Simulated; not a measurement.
# Ga_Al (0) in a 54-atom cell of AlN (F-43m), part 2 of 2

Wanted: the geometry of Ga_Al at charge 0 in AlN (F-43m), and the states that it brings. We take a cell of 54 host atoms with 1 Al taken out and 1 Ga put in.

Plane-wave PAW DFT, r2SCAN; relaxation and single points of a defect supercell.

So far: The starting structure; Geometry, r2SCAN.

## Step 3: Single point on the relaxed structure

Level of this step: plane-wave PAW DFT, r2SCAN; single point of a neutral defect supercell on the structure relaxed with r2SCAN; PAW set soft_1.

The relaxed structure is kept and the sampling changed to a 2×2×2 shifted mesh. This run also reports how far each state near the gap is spread.

The sampling is now a 2×2×2 shifted mesh.

The input, q0.point/input.yaml:

```yaml
crystal:
  checkpoint: "../q0.relax.run"
  host: checkpoint
basis:
  ecutwfc: 500
  xc_grid: 2
hamiltonian:
  xc: r2scan
  pseudopotentials: { kind: paw, paw: { folder: soft_1 } }
kpoints:
  mp_grid: { grid: [2, 2, 2], shift: [0.5, 0.5, 0.5] }
scf:
  occupations: { method: fermi_dirac, width: 0.01 }
  max_iter: 60
output:
  forces: true
  eigenvalues: true
  charged_corrections:
    epsilon: 4.64
    static_epsilon: 8.51
    defect_position: [0.333333, 0.666667, 0.666667]
  eigenstates: { localisation: true }
  populations: true
  band_densities: [{ bands: [v1, v1] }, { bands: [c1, c1] }]
  write_density: true
  write_potential: true
  volumetric_format: npy
  elf: true
checkpoint:
  read: "../q0.relax.run"
  write: "../q0.point.run"
  compress: false
  write_wavefunctions: false
  write_every: 100000
```

On the command line:

```
> dft run input.yaml --threads 4 --pin off --max-ram 7536MiB --backend cpu --events-out ev --progress --plain --runs-dir out
```

Numbers of over 12 decimals in the logs are rounded to 6 here.

Output:

```text
[...]
crystal.checkpoint: the structure is that of <dir>, a `relax` run, at its step 5: its result, under r2scan at a charge of 0 e; 54 atoms read, 0 with a starting moment; crystal.structure_sha256 for this input is
[...]
Crystal: 54 atoms, lattice volume = 563.102 Å³
Basis set: ecut = 500 eV, 14331 PW (Γ), exchange–correlation on 144×144×144 points (8 copies of the dense FFT grid, shifted against one another)
Bands: 167, of which v1, the nominal top of the filled ones, is band 113 counted from 1 (112 counted from 0)
Symmetry: 1 space group operations
[...]
k-points: 4 of 8 (time reversal used)
[...]
Stability of the state it starts from, as read at its close in the unpolarized treatment: not read negative (Ritz values of 1 − χ₀K, real part plus size of imaginary part, from 1.0 to 1.4, by its mixing steps under no symmetry)
[...]
SCF iter   7: F=-28315.757195 eV  HF=-28315.757195 eV  |F-HF|=1.70e-8  |Δ(HF+E_count)|=   9.31e-9  Δρ=2.64e-6  dr2=3.11e-8  dr2_τ=4.47e-9  ethr=4.42e-11  ⟨swp⟩=17.8  Hψ=4304  notcnv=0
SCF 1 converged in 7 iterations: F = -28315.757195 eV  dr2 = 3.11e-8
[...]
SCF converged after 7 iterations
Free energy (F): -28315.757195 eV
[...]
Internal energy: -28315.757195 eV  (E = F + TS)
E sigma→0 (E₀):  -28315.757195 eV
Fermi energy:    8.988026 eV
[...]
--- Forces (eV/Å), atoms counted from 1 ---
  atom   1  Al     0.03873345     0.04409795     0.03962645
  atom   2  N     -0.03640168    -0.04320801    -0.04329367
  [... 15 atoms left out ...]
  atom  18  N     -0.01131997    -0.01930216    -0.01989381
  [... 2 atoms left out ...]
  atom  21  Al     0.03958775     0.04895069     0.03260749
  [... 1 atom left out ...]
  atom  23  Al     0.02952647     0.04490537     0.03098782
  [... 6 atoms left out ...]
  atom  30  N     -0.02015377    -0.01090075    -0.01831761
  [... 3 atoms left out ...]
  atom  34  N     -0.02005287    -0.02359439    -0.00682018
  atom  35  Ga     0.00434047    -0.00533742    -0.00391077
  atom  36  N     -0.05461244    -0.05790786    -0.04812946
  [... 10 atoms left out ...]
  atom  47  Al     0.05143931     0.03331790     0.04097276
  [... 3 atoms left out ...]
  atom  51  Al     0.04545360     0.03923411     0.03877229
  [... 1 atom left out ...]
  atom  53  Al     0.05019258     0.03654492     0.03551016
  [... 1 atom left out ...]
  max |Σ_I F_I| component: 7.51e-3 eV/Å
--- Band table (eV) ---
[...]
[... further k-points left out ...]
--- Löwdin populations: 54 sites ---
  site symbol       q [e]
     0     Al      1.8891
     1      N      6.0463
  [... 15 atoms left out ...]
    17      N      5.9910
  [... 2 atoms left out ...]
    20     Al      1.8851
  [... 1 atom left out ...]
    22     Al      1.8850
  [... 6 atoms left out ...]
    29      N      5.9910
  [... 3 atoms left out ...]
    33      N      5.9909
    34     Ga     12.1952
    35      N      5.9914
  [... 10 atoms left out ...]
    46     Al      1.8852
  [... 3 atoms left out ...]
    50     Al      1.8852
  [... 1 atom left out ...]
    52     Al      1.8850
  [... 1 atom left out ...]
  spilling = 0.007443 (of n_electrons = 226.000000)
--- Band densities, each state counted as filled ---
  window                                       electrons  max residual (eV)  cut levels
  bands: [v1, v1]                               2.000000             1.2e-9           1
  bands: [c1, c1]                               2.000000             1.6e-4           0
```

It took 37 s on 4 threads of Arm Neoverse V2, shared host; peak memory 2.6 GiB; 2.4 min of CPU time.

Under r2SCAN at a 2×2×2 shifted mesh the largest force component on this structure is 0.06 eV/Å.

From eigenstates.tsv, first k-point; energies on the run's zero. The participation number counts the atoms that a state is spread over, of 54; bands count from 0.

| spin | band | energy (eV) | occupation | participation | largest share on | share |
| --- | --- | --- | --- | --- | --- | --- |
| both | 107 | 6.466 | 2.00 | 28.9 | N38 | 0.07 |
| both | 108 | 6.466 | 2.00 | 28.9 | N38 | 0.07 |
| both | 109 | 6.566 | 2.00 | 30.5 | N34 | 0.06 |
| both | 110 | 6.566 | 2.00 | 30.3 | N18 | 0.06 |
| both | 111 | 6.804 | 2.00 | 27.8 | N34 | 0.08 |
| both | 112 | 6.805 | 2.00 | 27.7 | N18 | 0.09 |
| both | 113 | 11.913 | 0.00 | 50.4 | Ga35 | 0.03 |
| both | 114 | 11.949 | 0.00 | 50.4 | Al27 | 0.03 |
| both | 115 | 11.950 | 0.00 | 50.4 | Al15 | 0.03 |
| both | 116 | 12.062 | 0.00 | 52.6 | Ga35 | 0.03 |
| both | 117 | 12.717 | 0.00 | 51.2 | Ga35 | 0.03 |

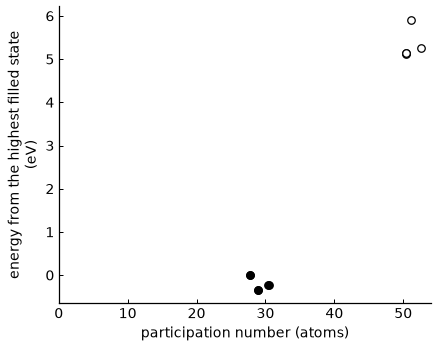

States next to the filling edge at the first k-point: energy against spread. Filled marks are occupied, open marks empty.

Under r2SCAN at the first k-point of a 2×2×2 shifted mesh, the highest filled state is spread over 28 of 54 atoms, and the lowest empty one, 5.11 eV above it, is spread over 50 of 54 atoms.

Löwdin populations of the atoms near the centre, and their excess over far atoms of the same element, which can also hold differences between inequivalent host sites (the log counts sites from 0):

| atom | distance from the centre (Å) | electrons | excess |
| --- | --- | --- | --- |
| Ga35 | 0.00 | 12.195 | - |
| N34 | 1.94 | 5.991 | -0.057 |
| N30 | 1.94 | 5.991 | -0.057 |
| N18 | 1.94 | 5.991 | -0.057 |
| N36 | 1.95 | 5.991 | -0.056 |
| Al51 | 3.09 | 1.885 | -0.004 |
| Al53 | 3.09 | 1.885 | -0.004 |
| Al47 | 3.10 | 1.885 | -0.004 |

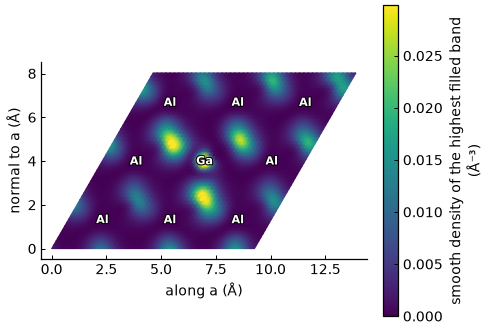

Smooth density of the highest filled band in the ac plane at fractional y = 0.667, through the centre, with atoms of Al and Ga within 0.45 Å of it.

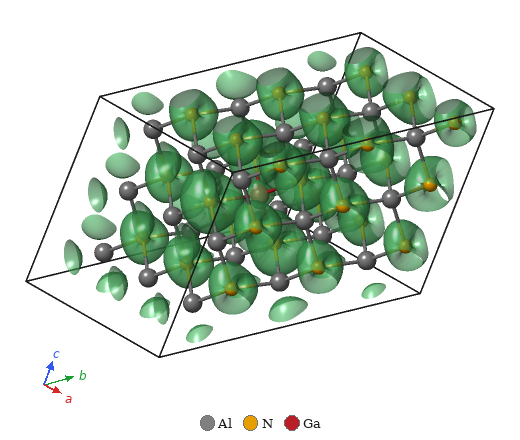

Surface of smooth density of the highest filled band = 0.0069 Å⁻³, which holds about 70 % of the integral of its size.

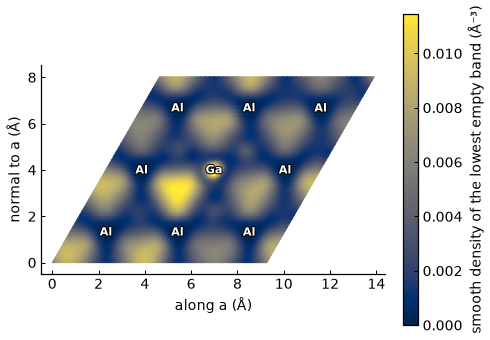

Smooth density of the lowest empty band in the ac plane at fractional y = 0.667, through the centre, with atoms of Al and Ga within 0.45 Å of it.

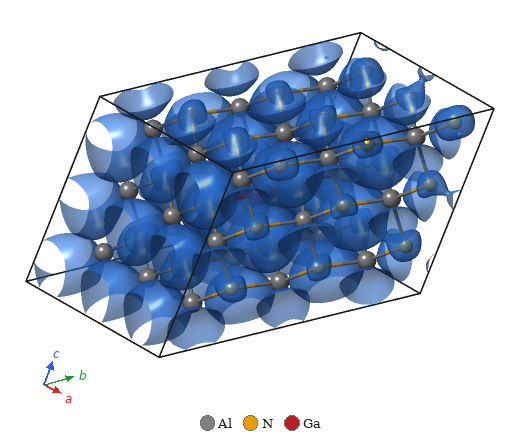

Surface of smooth density of the lowest empty band = 0.0036 Å⁻³, which holds about 70 % of the integral of its size.

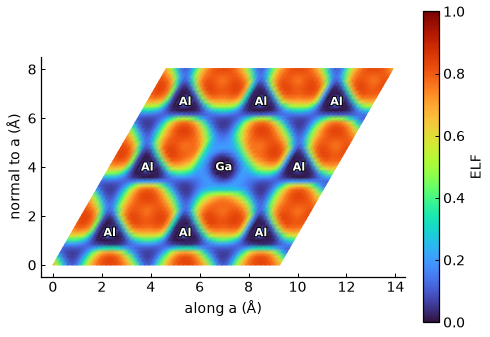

ELF in the ac plane at fractional y = 0.667, through the centre, with atoms of Al and Ga within 0.45 Å of it. It is the smooth field of the valence electrons, not physical close to the nuclei.

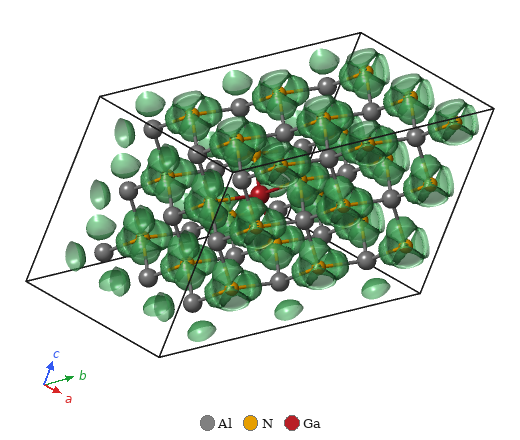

Surface of ELF = 0.82.

## Step 4: Outcome

```yaml
charge: 0
total_moment: none, the run has no spin polarisation
energy_gained_in_the_first_finished_relaxation_of_this_state_as_set_up: 1.81 eV, from the randomly displaced start
largest_displacement_from_the_ideal_sites: 0.06 Å
neighbours_of_ga35: N 1.94, N 1.94, N 1.94, N 1.94, Al 3.09, Al 3.09, Al 3.09, Al 3.10, Al 3.10, Al 3.10, Al 3.10, Al 3.10, Al 3.10, Al 3.10 Å
move_of_ga35_off_its_site: 0.00 Å
highest_filled_state_at_the_first_k_point: spread over 28 of 54 atoms
lowest_empty_state_at_the_first_k_point: 5.11 eV above it, spread over 50 of 54 atoms
```

What this shows: At charge 0 the cell relaxes by 1.81 eV from its start (a figure that depends in part on that start) in its first finished relaxation; after the last one (r2SCAN) atoms stand up to 0.06 Å from the ideal sites; at the first k-point the highest filled state is spread over 28 of 54 atoms and the lowest empty one lies 5.11 eV above it. place-levels (r2SCAN) holds charge 0 at 0 μB, and puts (+1/0) at 0.00 eV (with band filling) and (0/−1) at 4.63 eV (with band filling) above the valence top, with a gap of 3.92 eV. The energy fell by 1.806 eV from the randomly displaced start; against the sites as typed, N36 ends farthest off, by 0.06 Å, once the mean shift is taken out. Limits: r2SCAN makes the gap too small and tends to spread out bound carriers.

[Logs are printed without paths, hosts, clocks, repeated set-up lines and the standing remarks that a program may print on its own settings, such as how far it seeks lower states.]

[Hosts, paths, dates, database ids (printed as entryN), source tags and the programs' standing remarks are cut or masked in the printed files.]

[A defect's name tells the site on which it was built; relaxed atoms can leave that site.]

[For some hosts the program warned that the k-mesh of the response run may be too coarse for force constants and the static dielectric constant; such warnings are not shown here.]
